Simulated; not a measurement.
**Geometry relaxation, with input and output: HBr**

- system: HBr
- method: RKS PBE0-D4/def2-TZVP

Figures and captions count atoms from 1; the log counts them from 0 in places.

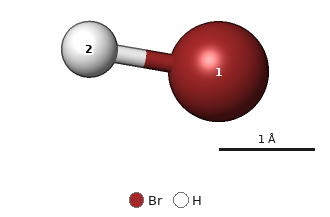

Fig. 1: The input geometry (ball-and-stick view, seen at a tilt; atoms are numbered from 1 in the order of the input). Bond lengths as drawn: Br–H 1.42 Å.

## The input
```yaml
crystal:
  periodic: [false, false, false]
  atoms:
    - {symbol: Br, position_ang: [-0.538102, 0.833485, -2.658383]}
    - {symbol: H, position_ang: [0.691735, 0.170060, -2.399803]}
basis:
  gaussian: {orbitals: def2-TZVP}
hamiltonian: {xc: pbe0, dispersion: d4}
relax: {f_tol: 0.005, max_steps: 200}
```

Hardware: 4 threads of Arm Neoverse V1, 23 GiB of memory available, shared host.

Launched with:
```bash
dft run in.yaml --threads 4 --pin off --events-out ev --progress --plain --max-ram 9574MiB
```

## Log
```
Functional definition: PBE0
  name "PBE0"
  cite "Adamo & Barone, J. Chem. Phys. 110, 6158 (1999) doi:10.1063/1.478522"
  cite "Perdew, Burke & Ernzerhof, Phys. Rev. Lett. 77, 3865 (1996) doi:10.1103/PhysRevLett.77.3865"
  parent pbe
  parameter a = 0.25
  parameter kappa = 0.804
  parameter beta = 0.06672455060314922
  exchange = (1 - a)*pbe_x(kappa = kappa, mu = beta*pi^2/3) + a*exact_x
  correlation = pbe_c(beta = beta)
457 factors; their error is unknown
mean field evaluation 1: about -70054.0305 eV, gradient 6.5e0 eV
mean field evaluation 2: about -70054.0964 eV, gradient 3.5e0 eV
mean field evaluation 4: about -70054.1328 eV, gradient 7.0e-2 eV
mean field evaluation 8: about -70054.5728 eV, gradient 8.1e-3 eV
mean field -70054.57277816 eV, -2574.4580649026 hartree, gradient 2.1e-5 eV, S^2 0.000000; 0 other end points of the search recorded, 0 dependent functions left out
the calculation of the forces begins
reference -70054.57279544 eV, -2574.4580655375 hartree; 18, 18 occupied and 36, 36 virtual orbitals, 457 factors
relax step   1: F+E_penalty+E_count = -70054.57829766 eV  Δ(F+E_penalty+E_count) = +0.000e0 eV  max|allowed force component| = 1.219e-2 eV/Å  Δτ_max = 0.0000 Å  (23 SCF iters, accepted)
these checks for a lower state are left out or cut short: starts, cluster_reference, orbital_swaps, neighbouring_geometries, increment
457 factors; their error is unknown
mean field evaluation 16: about -70054.1322 eV, gradient 1.2e-4 eV
mean field -70054.57278200 eV, -2574.4580650436 hartree, gradient 9.1e-6 eV, S^2 0.000000; 0 other end points of the search recorded, 0 dependent functions left out
the calculation of the forces begins
reference -70054.57279928 eV, -2574.4580656785 hartree; 18, 18 occupied and 36, 36 virtual orbitals, 457 factors
relax step   2: F+E_penalty+E_count = -70054.57830135 eV  Δ(F+E_penalty+E_count) = -3.689e-6 eV  max|allowed force component| = 2.219e-3 eV/Å  Δτ_max = 0.0002 Å  (29 SCF iters, accepted)
457 factors; their error is unknown
mean field evaluation 32: about -70054.1298 eV, gradient 1.6e0 eV
mean field -70054.57278200 eV, -2574.4580650436 hartree, gradient 9.1e-6 eV, S^2 0.000000; 1 other end points of the search recorded, 0 dependent functions left out
the calculation of the forces begins
reference -70054.57279928 eV, -2574.4580656785 hartree; 18, 18 occupied and 36, 36 virtual orbitals, 457 factors
Total energy: -70054.57831863 eV, -2574.4582685109 hartree
Atom 0 at    -0.537910     0.833382    -2.658343 Å, force     0.002219    -0.001197     0.000467 eV/Å
Atom 1 at     0.691543     0.170163    -2.399843 Å, force    -0.002219     0.001197    -0.000467 eV/Å
Dipole moment:     0.171656    -0.092599     0.036092 e Å
```

## Trajectory as extended XYZ (Å, eV, eV/Å), 2 frames, from step=1 to step=2
```
2
Properties=species:S:1:pos:R:3:forces:R:3 step=1 energy=-70054.57830
Br   -0.5381    0.8335   -2.6584    0.0122  -0.0066   0.0026
H     0.6917    0.1701   -2.3998   -0.0122   0.0066  -0.0026
2
Properties=species:S:1:pos:R:3:forces:R:3 step=2 energy=-70054.57830
Br   -0.5379    0.8334   -2.6583    0.0022  -0.0012   0.0005
H     0.6915    0.1702   -2.3998   -0.0022   0.0012  -0.0005
```

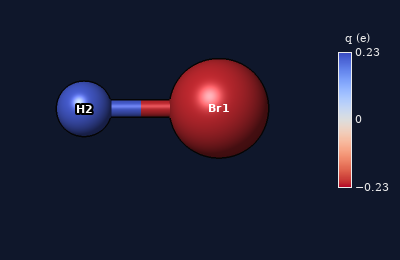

Fig. 2: Mulliken charges, as the colour of each atom (ball-and-stick view, seen on its broad side; atoms are numbered from 1 in the order of the input; Mulliken charges depend strongly on the basis). By element: Br −0.22 and H +0.22 e.

## Results in brief

| quantity | value |
| --- | --- |
| outcome | converged |
| total energy | −70054.5783 eV |
| mean-field energy | −70054.5728 eV |
| dispersion energy | −0.0055 eV |
| SCF solution under orbital rotations | stable |
| largest force (length of the vector) at the end | 0.003 eV/Å |
| dipole moment | 0.95 D |
| wall time | 0.85 s (CPU time 2.3 s) |
| peak memory | 0.39 GiB |
